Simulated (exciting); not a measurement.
# The F K edge of CaF₂, electron and core hole interacting

Fluorite (CaF₂) (space group Fm3̄m, No. 225), with a = 5.462 Å. The absorbing F atom has four Ca at 2.37 Å and six F at 2.73 Å as nearest neighbours. The F K edge comes from the Bethe–Salpeter equation on PBE bands in exciting, an all-electron program, with 22 empty bands on 5 × 5 × 5 k-points and a Lorentzian half width of 0.45 eV. The curves differ in how much of the interaction between the excited electron and the core hole they keep.

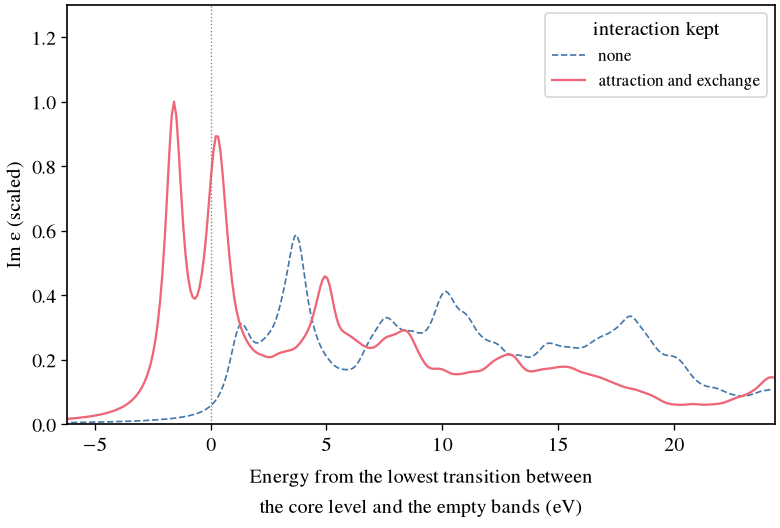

In the range drawn the curve without any interaction is highest at 3.7 eV, the one with the full interaction at −1.6 eV. Of the absorption drawn, the part below 3 eV rises from 13 to 43 %: the attraction between the electron and the hole moves weight down. The maximum at −1.6 eV lies under the onset: there the electron is bound to the core hole. On 125 k-points such energies aren't converged. Small wiggles at higher energy come partly from the coarse mesh. The computed onset is no measured edge energy, so only energy differences are shown.

Measured cost of this study's runs, whether or not they are used above (exciting, PBE, LAPW, CaF2, 3 atoms), on shared hosts:

| run | k-mesh | empty bands | hardware | runs | wall time |
| --- | --- | --- | --- | --- | --- |
| SCF | 4×4×4 | – | 4 MPI ranks of Arm Neoverse V1 | 2 | 15 to 16 s each |
| core-level BSE | 5×5×5 | 22 | 4 MPI ranks of Arm Neoverse V1 | 1 | 15 min |
| independent-particle core spectrum, from stored matrix elements | 5×5×5 | 22 | 4 threads of Arm Neoverse V1 | 1 | 1.5 s |

Each time is that of one step. Some steps read the files of earlier runs, which need not all be listed here.
